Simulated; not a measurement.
CH4NNaSi: single-point calculation

CH4NNaSi, computed with RKS PBE0-D4/def2-TZVPP.

The geometry comes from this level: PBE0-D4/def2-TZVP.

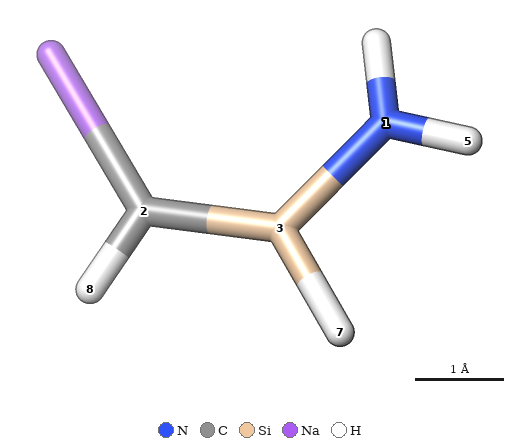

Figure 1. The input geometry (stick view, seen at a tilt; atoms are numbered from 1 in the order of the input). Sticks mark near contacts. Bond lengths as drawn: C–H 1.09 Å, C–Na 2.23 Å, C–Si 1.69 Å, H–N 1.00 Å, H–Si 1.49 Å and N–Si 1.71 Å.

## Summary

- outcome: converged
- total energy: −14876.9212 eV
- mean-field energy: −14876.7756 eV
- dispersion energy: −0.1456 eV
- SCF solution under orbital rotations: stable
- HOMO: −4.28 eV
- LUMO: −1.32 eV
- hardware: 2 threads of Arm Neoverse V2, 23 GiB of memory available, shared host
- wall time: 3.4 s (CPU time 6.5 s)
- peak memory: 0.38 GiB

## Input file
```yaml
crystal:
  periodic: [false, false, false]
  atoms:
    - {symbol: N, position_ang: [0.048331, 1.500024, -0.473855]}
    - {symbol: C, position_ang: [-0.235181, -1.367837, 0.449429]}
    - {symbol: Si, position_ang: [0.673340, -0.040356, -0.062420]}
    - {symbol: Na, position_ang: [-2.419744, -1.605968, 0.831722]}
    - {symbol: H, position_ang: [0.629507, 2.220530, -0.863659]}
    - {symbol: H, position_ang: [-0.932389, 1.711432, -0.525811]}
    - {symbol: H, position_ang: [2.144938, 0.125557, -0.263274]}
    - {symbol: H, position_ang: [0.366888, -2.252329, 0.674796]}
basis:
  gaussian: {orbitals: def2-TZVPP}
hamiltonian: {xc: pbe0, dispersion: d4}
output: {orbitals: {seedname: orbitals}}
```

Run as:
```bash
dft run in.yaml --threads 2 --pin off --events-out ev --progress --plain --max-ram 4352MiB
```

## Output
```
Functional definition: PBE0
  name "PBE0"
  cite "Adamo & Barone, J. Chem. Phys. 110, 6158 (1999) doi:10.1063/1.478522"
  cite "Perdew, Burke & Ernzerhof, Phys. Rev. Lett. 77, 3865 (1996) doi:10.1103/PhysRevLett.77.3865"
  parent pbe
  parameter a = 0.25
  parameter kappa = 0.804
  parameter beta = 0.06672455060314922
  exchange = (1 - a)*pbe_x(kappa = kappa, mu = beta*pi^2/3) + a*exact_x
  correlation = pbe_c(beta = beta)
1148 factors; their error is unknown
mean field evaluation 1: about -14858.9960 eV, gradient 8.8e1 eV
mean field evaluation 2: about -14801.2061 eV, gradient 1.3e2 eV
mean field evaluation 4: about -14875.8092 eV, gradient 2.1e1 eV
mean field evaluation 8: about -14876.7265 eV, gradient 2.8e-1 eV
mean field evaluation 16: about -14876.7756 eV, gradient 2.0e-4 eV
mean field -14876.77557547 eV, -546.7114185577 hartree, gradient 4.0e-5 eV, S^2 0.000000; 0 other end points of the search recorded, 0 dependent functions left out
reference -14876.77561644 eV, -546.7114200634 hartree; 21, 21 occupied and 171, 171 virtual orbitals, 1148 factors
Total energy: -14876.92119105 eV, -546.7167698316 hartree
```

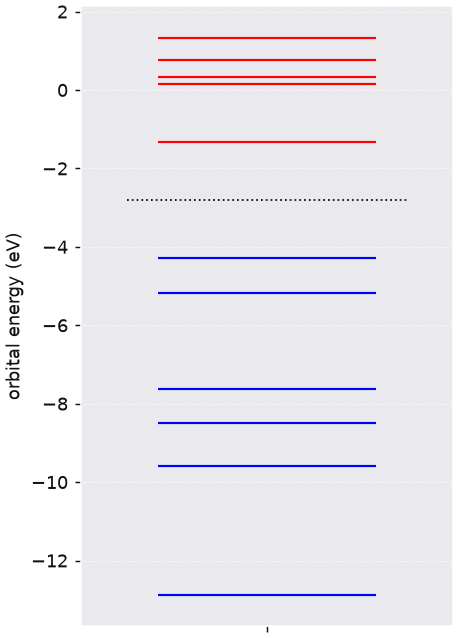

Figure 2. Orbital energies near the frontier; the dotted line parts filled from empty levels, and levels within 0.02 eV of each other stand side by side. Highest filled −4.28 eV, lowest empty −1.32 eV, 2.96 eV apart.
